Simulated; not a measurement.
# The vacancy V_O in SrO (Fm-3m) at charge −1, part 2 of 2

Wanted: the geometry of V_O at charge −1 in SrO (Fm-3m), and the states that it brings. We take a cell of 36 host atoms with 1 O taken out.

Plane-wave PAW DFT, r2SCAN; relaxation and single points of a defect supercell at fixed charge in a uniform background.

So far: Starting point; Relaxing the atoms, r2SCAN.

**2. Relaxing the atoms, r2SCAN (continued)**

Level of this step: plane-wave PAW DFT, r2SCAN; relaxation of all atoms of a defect supercell at fixed charge in a uniform background; PAW set soft_1.

The steps of the relaxation:

```
step  energy less that of the first step (eV)  largest force component (eV/Å)
   1                                   0.0000                          1.1523
   2                                  -0.3224                          0.9173
   3                                  -0.4986                          0.0659
   4                                  -0.5008                          0.0368
   5                                  -0.5018                          0.0041
```

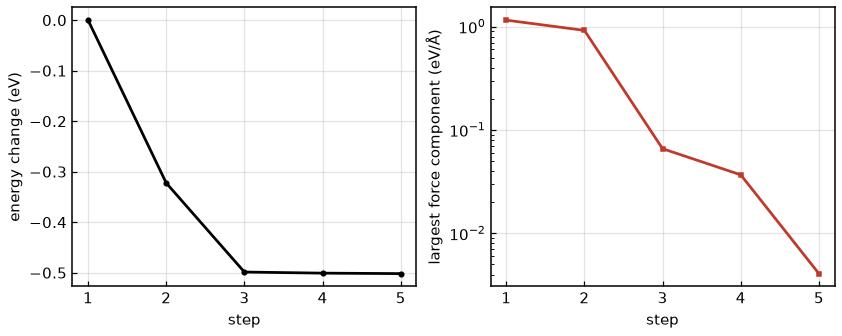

Energy and largest force along the relaxation.

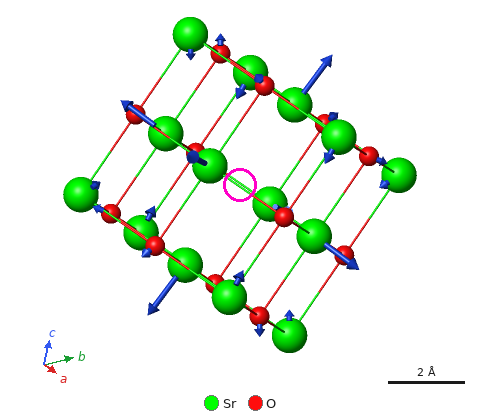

Displacements in the relaxation from the typed sites near the centre, exaggerated, the mean shift taken out; the longest in the cell stands for 0.08 Å. A ring marks the centre wherever it is empty.

The atoms that moved most (Å, from the sites as typed, ahead of the random displacement, the mean shift of all atoms taken out):

```
atom      dx      dy      dz  length
Sr21  -0.077  -0.006  -0.006   0.078
Sr11   0.077   0.006   0.006   0.078
 Sr9   0.002  -0.072   0.002   0.072
Sr23  -0.003   0.072  -0.002   0.072
 Sr5   0.002   0.002  -0.072   0.072
Sr27  -0.002  -0.002   0.072   0.072
 Sr3   0.026  -0.006  -0.006   0.027
  O2   0.000   0.019  -0.019   0.027
```

The relaxed structure:

```xyz
35
Lattice="0.0000 5.1603 5.1603 7.7404 0.0000 7.7404 7.7404 7.7404 0.0000" Properties=species:S:1:pos:R:3 pbc="T T T"
Sr    2.5637    2.5729    2.5914
O    -0.0015    0.0148   -0.0180
Sr    5.1847    5.1500    2.5753
O     2.5612    2.5770    0.0020
Sr    7.7411    7.7380    2.5095
O     5.1426    5.1680    0.0006
Sr    5.1458    2.5718    5.1710
O     2.5949   -0.0040    2.5694
Sr    7.7411    5.0840    5.1635
O     5.1424    2.5753    2.5935
Sr   10.3962    7.7419    5.1671
O     7.7391    5.1559    2.5817
Sr    7.7418    2.5818    7.7477
O     5.1762   -0.0054    5.1605
Sr   10.3040    5.1662    7.7386
O     7.7390    2.5570    5.1806
Sr   12.8866    7.7459    7.7371
O    10.3355    5.1438    5.1615
Sr    2.5912    5.1605    5.1514
O    -0.0013    2.5749    2.5825
Sr    5.0817    7.7304    5.1557
O     2.5885    5.1525    2.5779
Sr    7.7364   10.3882    5.1593
O     5.1546    7.7435    2.5647
Sr    5.1738    5.1589    7.7315
O     2.5830    2.5930    5.1538
Sr    7.7366    7.7340    7.8133
O     5.1544    5.1396    5.1690
Sr   10.2933   10.3222    7.7472
Sr    7.7360    5.1502   10.3155
O     5.1493    2.5792    7.7446
Sr   10.3317    7.7267   10.3260
O     7.7391    5.1569    7.7407
Sr   12.9143   10.3063   10.3246
O    10.3232    7.7287    7.7582
```

The largest force component ends at 0.0041 eV/Å, within the tolerance of 0.02 eV/Å. The energy fell by 0.50 eV, counted from the randomly displaced start.

Neighbours of the ideal centre at the end:

```
atom  distance (Å)
Sr23         2.648
 Sr5         2.651
Sr27         2.653
Sr11         2.656
 Sr9         2.656
Sr21         2.659
 O20         3.644
 O12         3.647
 O33         3.651
 O26         3.660
 O35         3.663
 O24         3.664
  O6         3.667
  O8         3.667
 O28         3.668
 O10         3.671
```

**3. Levels and charges at this geometry**

Defect states can disperse in a cell of this size, so the energy is taken again at a 2×2×2 shifted mesh, on the relaxed structure. This run also reports how far each state near the gap is spread, and the spin density at the nuclei.

The sampling is now a 2×2×2 shifted mesh.

File qm1_M1.point/input.yaml:

```yaml
crystal:
  checkpoint: "../qm1_M1.relax.run"
  host: checkpoint
total_charge: -1
basis:
  ecutwfc: 500
  xc_grid: 2
hamiltonian:
  xc: r2scan
  pseudopotentials: { kind: paw, paw: { folder: soft_1 } }
kpoints:
  mp_grid: { grid: [2, 2, 2], shift: [0.5, 0.5, 0.5] }
magnetization:
  spin_polarized: true
  initial_magnetization: 1
  spin_locking: { lock_magnetization: hard }
scf:
  occupations: { method: fermi_dirac, width: 0.01 }
  max_iter: 60
output:
  forces: true
  eigenvalues: true
  charged_corrections:
    epsilon: 3.86
    static_epsilon: 21.43
    defect_position: [0.5, 0.333333, 0.666667]
  eigenstates: { localisation: true }
  populations: true
  efg: {}
checkpoint:
  read: "../qm1_M1.relax.run"
  write: "../qm1_M1.point.run"
  compress: false
  write_wavefunctions: false
  write_every: 100000
```

The run is started by

```console
dft run input.yaml --threads 4 --pin off --max-ram 7536MiB --backend cpu --events-out ev --progress --plain --runs-dir out
```

Numbers of over 12 decimals in the logs are rounded to 6 here.

The program printed:

```text
[...]
crystal.checkpoint: the structure is that of <dir>, a `relax` run, at its step 5: its result, under r2scan at a charge of -1 e; 35 atoms read, 0 with a starting moment; crystal.structure_sha256 for this input is
Sr: output.efg is read without spin–orbit coupling, which moves field gradients at and beside such atoms by some per cent and up to a factor of two; PAW files take it under magnetization.noncollinear and magnetization.spin_orbit
[...]
Crystal: 35 atoms, lattice volume = 618.344 Å³
Basis set: ecut = 500 eV, 15681 PW (Γ), exchange–correlation on 108×160×160 points (8 copies of the dense FFT grid, shifted against one another)
Bands: 177, of which v1, the nominal top of the filled ones, is band 142 counted from 1 (141 counted from 0)
Symmetry: 1 space group operations
[...]
k-points: 4 of 8 (time reversal used)
[...]
Stability of the state it starts from, as read at its close in the collinear treatment: not read, because the mixer in use, unlike msr1, does not test its closes by its own steps (another_mixer); its run was given moments
Starting moments: Σ|m| = 1 μB on 35 of 35 sites; this step starts from the density that it was given
[...]
SCF iter  11: F=-73702.848352 eV  HF=-73702.848352 eV  |F-HF|=2.82e-9  |Δ(HF+E_count)|=   8.58e-8  Δρ=7.61e-7 (↑7.61e-7 ↓7.15e-7)  dr2=1.08e-8  dr2_τ=1.43e-10  dr2_m=2.20e-10  M=1.000 μB ∫|m|=1.141 μB  ethr=1.73e-11  ⟨swp⟩=7.1  Hψ=5516  notcnv=0
SCF 1 converged in 11 iterations: F = -73702.848352 eV  dr2 = 1.08e-8
[...]
this state was not tested for a lower state beside it, because the mixer in use, unlike msr1, does not test its closes by its own steps (another_mixer; see scf.mixing.algorithm and scf.lower_state_search)
SCF converged after 11 iterations
Magnetization: 1.0000 μB (142.0000 up, 141.0000 down)
Absolute magnetization: 1.1354 μB (∫|ρ↑−ρ↓|, with the PAW one-centre terms)
[...]
Per-site moments (μB) at R_I (Å): [(0.013672, 1.057045), (-0.00179605, 1.042540), (0.013940, 1.053686), [... 32 left out ...]
Free energy (F): -73702.848352 eV
[...]
Internal energy: -73702.847031 eV  (E = F + TS)
E sigma→0 (E₀):  -73702.847692 eV
Entropy (-TS):   -0.001322 eV (-0.038 meV/atom)
Fermi energy:    11.601010 (↑ 11.720910, ↓ 11.035240) eV
[...]
--- Forces (eV/Å), atoms counted from 1 ---
  atom   1  Sr     0.07125392    -0.00344237     0.03415092
  atom   2  O     -0.00059708    -0.00588019     0.00590762
  [... 2 atoms left out ...]
  atom   5  Sr     0.01505885     0.07610265     0.03887200
  [... 3 atoms left out ...]
  atom   9  Sr     0.01466439     0.04020623     0.07512547
  [... 1 atom left out ...]
  atom  11  Sr    -0.01924354    -0.06413236    -0.06429562
  atom  12  O     -0.00081536    -0.00016372    -0.00149484
  [... 7 atoms left out ...]
  atom  20  O     -0.00103959     0.05209374    -0.05346409
  atom  21  Sr     0.01788499     0.06297391     0.06317321
  [... 1 atom left out ...]
  atom  23  Sr    -0.01216645    -0.03872673    -0.07578714
  [... 2 atoms left out ...]
  atom  26  O     -0.00432056    -0.03436704     0.06363068
  atom  27  Sr    -0.01326326    -0.07495519    -0.03839046
  [... 5 atoms left out ...]
  atom  33  O     -0.00066234    -0.05161356     0.05182333
  [... 2 atoms left out ...]
  max |Σ_I F_I| component: 4.06e-3 eV/Å
--- PAW observables at the nuclei: V_zz in 10²¹ V/m², potentials from the cell's mean, atoms counted from 1 ---
  [... 8 lines on atoms farther from the defect left out ...]
  atom   5  Sr V_zz =    +1.313839   η = 0.2311   by run symmetry: allowed
            electrostatic potential = -5511.119329 V   contact ρ = 414139.527943 e/Å³   contact ρ_s (e/Å³): all electrons -0.067094, valence -0.080270
  [... 6 lines on atoms farther from the defect left out ...]
  atom   9  Sr V_zz =    +1.304082   η = 0.2564   by run symmetry: allowed
[...]
atom  11  Sr V_zz =    +0.789117   η = 0.1881   by run symmetry: allowed
[...]
atom  12  O  V_zz =    +0.341932   η = 0.8858   by run symmetry: allowed
[...]
atom  20  O  V_zz =    -0.150530   η = 0.6259   by run symmetry: allowed
[...]
atom  21  Sr V_zz =    +0.794125   η = 0.1963   by run symmetry: allowed
[...]
atom  23  Sr V_zz =    +1.304131   η = 0.2359   by run symmetry: allowed
[...]
atom  26  O  V_zz =    +0.204569   η = 0.6061   by run symmetry: allowed
[...]
atom  27  Sr V_zz =    +1.309780   η = 0.2393   by run symmetry: allowed
[...]
atom  33  O  V_zz =    -0.148969   η = 0.6312   by run symmetry: allowed
[...]
--- Charged-cell corrections in eV (Makov–Payne, q = -1.000 e, ε = 3.860 of the electrons, 21.430 with the ions) ---
[...]
E_corr1          = +0.613977  (monopole, q²α_M/2εL)
  F Makov-Payne    = n/a  (the rows are of the electrons' constant alone; dft place-levels tells what screens the charge)
[...]
--- Band table (eV; the first three rows and the last of 8) ---
[...]
[... further k-points left out ...]
--- Löwdin populations: 35 sites ---
  site symbol       q [e]    m [muB]
     0     Sr      8.3377     0.0014
     1      O      7.3816    -0.0036
  [... 2 atoms left out ...]
     4     Sr      8.4868     0.0025
  [... 3 atoms left out ...]
     8     Sr      8.4867     0.0025
  [... 1 atom left out ...]
    10     Sr      8.4873     0.0026
    11      O      7.3931    -0.0039
  [... 7 atoms left out ...]
    19      O      7.3863    -0.0028
    20     Sr      8.4873     0.0026
  [... 1 atom left out ...]
    22     Sr      8.4868     0.0025
  [... 2 atoms left out ...]
    25      O      7.3845    -0.0031
    26     Sr      8.4869     0.0025
  [... 5 atoms left out ...]
    32      O      7.3864    -0.0028
  [... 2 atoms left out ...]
  spilling = 0.023035 (of n_electrons = 283.000000)
```

Wall time 3.9 min (4 threads of Arm Neoverse N1, shared host); peak memory 3.2 GiB; 15 min of CPU time.

In the SCF lines HF is the Harris–Foulkes energy and dr2 the Hartree energy of the density residual, in eV; the loop may stop once dr2 is under the threshold and the program's other checks hold. Hψ counts applications of the Hamiltonian.

Under r2SCAN at a 2×2×2 shifted mesh the largest force component on this structure is 0.14 eV/Å, so it isn't at rest in these settings.

States next to the filling edge at the first k-point, on the run's own zero (eigenstates.tsv). The participation number counts the atoms that a state is spread over, of 35; bands count from 0.

```
spin  band  energy (eV)  occupation  participation  largest share on  share
down   135        7.073        1.00           15.7                O4   0.09
down   136        7.094        1.00           12.1               O31   0.13
down   137        7.096        1.00           15.9               O22   0.10
down   138        7.176        1.00           13.5               O22   0.11
down   139        7.235        1.00           17.4               O12   0.07
down   140       10.500        1.00            9.0               Sr5   0.14
down   141       11.898        0.00           30.3               Sr5   0.05
down   142       12.079        0.00           31.7              Sr11   0.04
down   143       12.125        0.00           31.4              Sr13   0.05
down   144       12.177        0.00           31.8              Sr11   0.04
down   145       12.279        0.00           26.0              Sr23   0.06
  up   135        7.072        1.00           16.0                O4   0.09
  up   136        7.094        1.00           12.3               O31   0.12
  up   137        7.095        1.00           16.0               O22   0.10
  up   138        7.177        1.00           13.5               O22   0.11
  up   139        7.235        1.00           17.5               O12   0.07
  up   140       10.473        1.00            9.2               Sr5   0.13
  up   141       11.833        0.00           30.0               Sr5   0.05
  up   142       11.998        0.00           31.7              Sr11   0.04
  up   143       12.063        0.00           31.4              Sr13   0.05
  up   144       12.117        0.00           31.5              Sr11   0.04
  up   145       12.205        0.00           25.9              Sr23   0.06
```

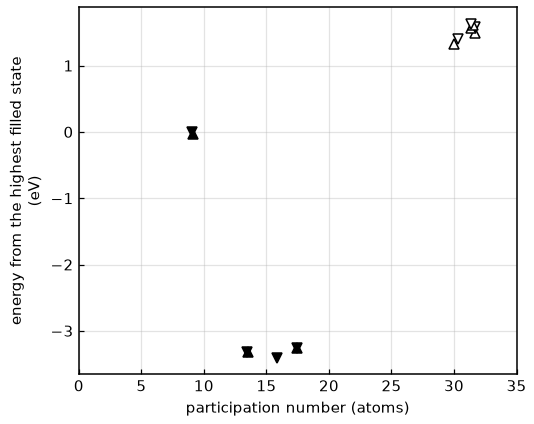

States next to the filling edge at the first k-point: energy against spread. Filled marks are occupied, open marks empty; triangles up and down are the spins.

Valence electrons by atom (Löwdin), nearest atoms first, with the excess over far atoms of the same element, which can also hold differences between inequivalent host sites (the log counts sites from 0):

```
atom  distance from the centre (Å)  electrons  excess
Sr23                          2.65      8.487   0.150
 Sr5                          2.65      8.487   0.150
Sr27                          2.65      8.487   0.150
Sr11                          2.66      8.487   0.151
 Sr9                          2.66      8.487   0.150
Sr21                          2.66      8.487   0.151
 O20                          3.64      7.386   0.007
 O12                          3.65      7.393   0.014
```

The atoms' spheres hold 0.24 of the 1 μB, none over 0.02 μB.

Isotropic hyperfine couplings from the contact spin densities (Fermi contact term with core polarisation, no dipolar part), the largest:

```
atom  isotope  distance from the centre (Å)  contact spin density (e/Å³)  A (MHz)
Sr30     87Sr                          5.76                       -0.109      3.1
Sr13     87Sr                          5.76                       -0.109      3.1
Sr17     87Sr                          5.76                       -0.109      3.1
 Sr7     87Sr                          5.75                       -0.109      3.1
Sr19     87Sr                          5.76                       -0.109      3.1
Sr32     87Sr                          5.76                       -0.109      3.1
Sr34     87Sr                          4.45                       -0.100      2.9
 Sr1     87Sr                          4.45                       -0.100      2.9
Sr25     87Sr                          4.46                       -0.100      2.9
Sr15     87Sr                          4.45                       -0.100      2.9
```

From the caveats of place-levels on the r2SCAN run of this state at a 2×2×2 shifted mesh, each cut to its opening words:

- charge −1 (1 μB): it parts from the run at its places by a charge that spreads by about 4.3 Å along one vector (1.5 Å or more is wide), by its potential at epsilon 3.86, taken [...]
- charge −1 (1 μB): a band-filling correction moves a carrier to the host's band edge, which changes its energy by -0.447 eV
- charge −1 (1 μB): its displacements don't fall off away from the defect: farther atoms stand 0.018 Å off the host's places
- charge −1 (1 μB): its moments are held at its close (magnetization.spin_locking), by a field of 0.120 eV a Bohr magneton, and its energy and levels are of the state that this [...]
- charge −1 (1 μB): flagged: stability check not made

**4. Summary of results**

| Item | Value |
| --- | --- |
| charge | −1 |
| total moment | 1.00 μB, locked in the input |
| energy gained in the first finished relaxation of this state as set up | 0.50 eV, from the randomly displaced start |
| largest displacement from the ideal sites | 0.08 Å |
| atoms nearest to the centre | Sr 2.65, Sr 2.65, Sr 2.65, Sr 2.66, Sr 2.66, Sr 2.66 Å |
| states at the filling edge | highest filled above lowest empty |

**Reading.** At charge −1 the cell relaxes by 0.50 eV from its start (a figure that depends in part on that start) in its first finished relaxation; after the last one (r2SCAN) atoms stand up to 0.08 Å from the ideal sites. place-levels (r2SCAN) holds charge −1 at 1 μB, and puts (0/−1) at 3.81 eV (with band filling) above the valence top, with a gap of 3.80 eV. The energy fell by 0.502 eV from the randomly displaced start; against the sites as typed, Sr21 ends farthest off, by 0.08 Å, once the mean shift is taken out. Against a neutral run at the same places, place-levels reads the difference in charge as wide (4.32 Å where it is widest against the cell, wide from 1.55 Å); the carrier so read can be that of either run. Under r2SCAN at a 2×2×2 shifted mesh, the highest filled level lies above the lowest empty one, over k-points or spin channels, under a smearing of 0.01 eV. Under r2SCAN at a 2×2×2 shifted mesh, the place-levels run that reads this state adds a band-filling term of -0.45 eV, which it does where it finds carriers beyond a band edge of the host. Under r2SCAN the spin or a carrier reads as spread out; as far as it is, those hyperfine couplings shrink as the cell grows and aren't those of a centre alone. Limits: the images are only 7.3 Å apart; r2SCAN makes the gap too small and tends to spread out bound carriers; force components of up to 0.14 eV/Å remain in a run at the final settings.

[Logs are printed without paths, hosts, clocks, repeated set-up lines and the standing remarks that a program may print on its own settings, such as how far it seeks lower states.]

[Hosts, paths, dates, database ids (printed as entryN), source tags and the programs' standing remarks are cut or masked in the printed files.]

[A defect's name tells the site on which it was built; relaxed atoms can leave that site.]

[For some hosts the program warned that the k-mesh of the response run may be too coarse for force constants and the static dielectric constant; such warnings are not shown here.]
